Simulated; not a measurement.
# Bi on the Zn site in ZnO: how the atoms around it move

Bi on the Zn site in ZnO, a crystal with space group P6₃mc: charge state −1, in a supercell of 72 atoms. The atoms were relaxed with r²SCAN.

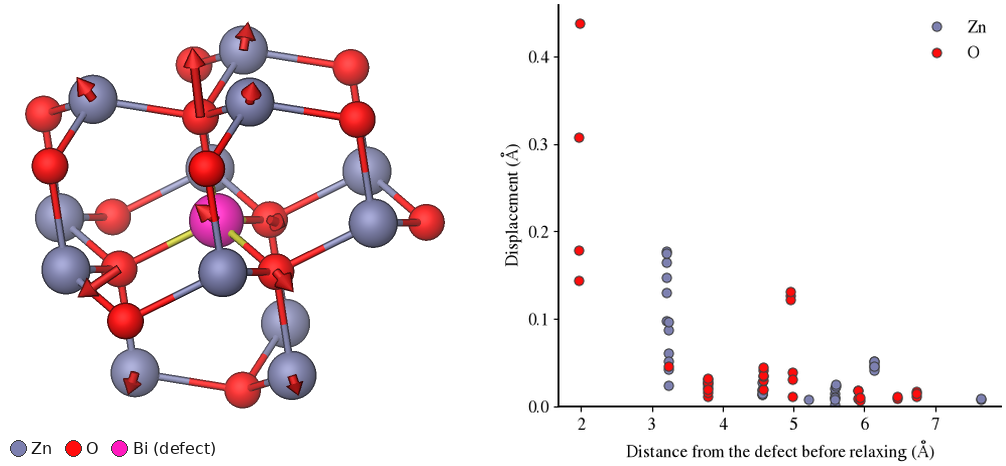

Left: the surroundings of the defect before relaxing, with arrows 3 times as long as the displacements. Right: how far each other atom moves.

The nearest neighbours of the Bi atom are four O. Their distance from it grows from 1.97 to 2.24 Å on average. They don't all do so alike: afterwards they lie between 2.22 and 2.29 Å away. Bi itself leaves the site's centre by 0.18 Å. The largest displacement of another atom is 0.44 Å; beyond 4.9 Å, half the shortest distance between a defect and its periodic image, no atom moves by more than 0.14 Å.

The run (relaxation of atoms, r2SCAN, Zn35BiO36, 72 atoms, charge -1, k-mesh 1×1×1, cutoff 500 eV) took 4.4 min on 4 threads of Arm Neoverse V1, shared host.
